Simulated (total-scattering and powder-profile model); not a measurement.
# G(r) of K₂FeF₅ with X-rays and with neutrons

K₂FeF₅ in the monoclinic space group C2/m, a = 13.092 Å, b = 5.731 Å, c = 7.311 Å and β = 118.2°. Both functions were computed from this structure, cut at Q = 30 Å⁻¹.

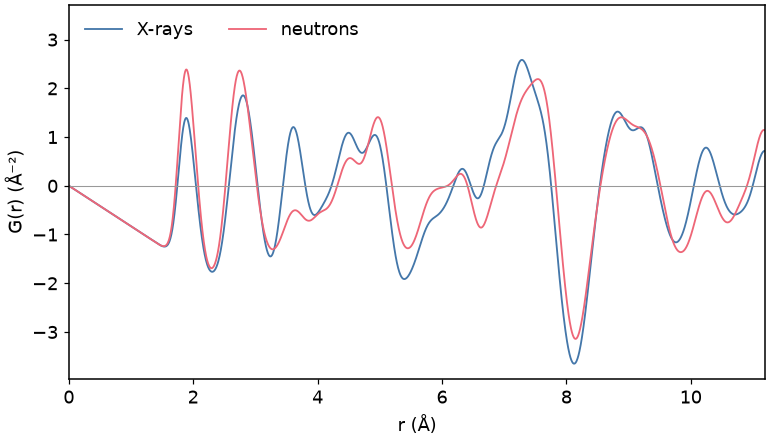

Every pair of atoms contributes at the same distance to both curves, but not with the same weight, since it counts by the product of what both atoms scatter. K–Fe pairs, nearest at 3.53 Å, have a weight of 2.66 with X-rays and 1.09 with neutrons (1 would be a pair of average scatterers). X-rays weigh atoms by their electrons (Fe 26, K 19 and F 9), neutrons by nuclear scattering lengths (Fe 9.4 fm, K 3.7 fm and F 5.7 fm).
